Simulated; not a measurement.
# Relaxation around Sr on the Sc site in Sc₂Si₂O₇

Sr on the Sc site in Sc₂Si₂O₇, a crystal with space group C2/m: charge state −1, in a supercell of 88 atoms. The atoms were relaxed with PBEsol.

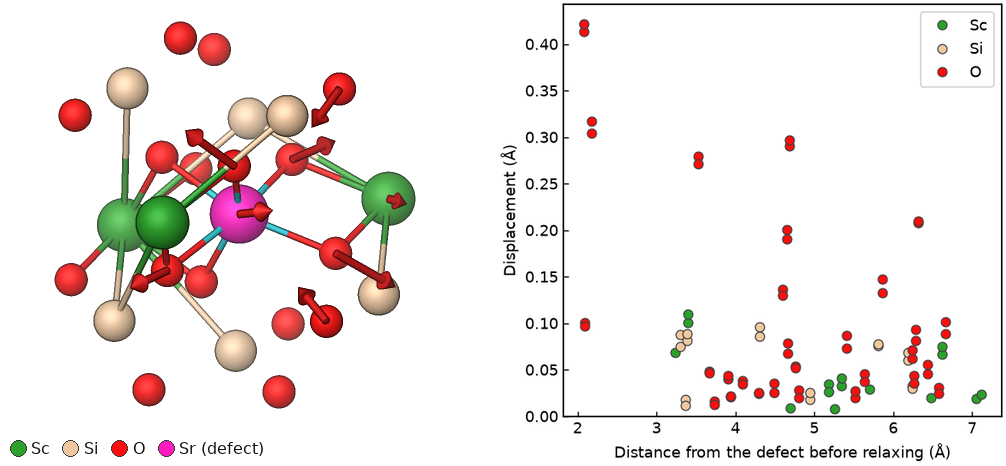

Left: the surroundings of the defect before relaxing, with arrows 4 times as long as the displacements. Right: how far each other atom moves.

The nearest neighbours of the Sr atom are six O. Their distance from it grows from 2.11 to 2.40 Å on average. Sr itself leaves the site's centre by 0.23 Å. The largest displacement of another atom is 0.42 Å; beyond 4.7 Å, half the shortest distance between a defect and its periodic image, no atom moves by more than 0.21 Å.

Cost of the run (relaxation of atoms, PBEsol, SrSc15Si16O56, 88 atoms, charge -1, k-mesh 1×1×1, cutoff 420 eV): 55 s of wall time on 4 threads of Arm Neoverse V2, shared host.
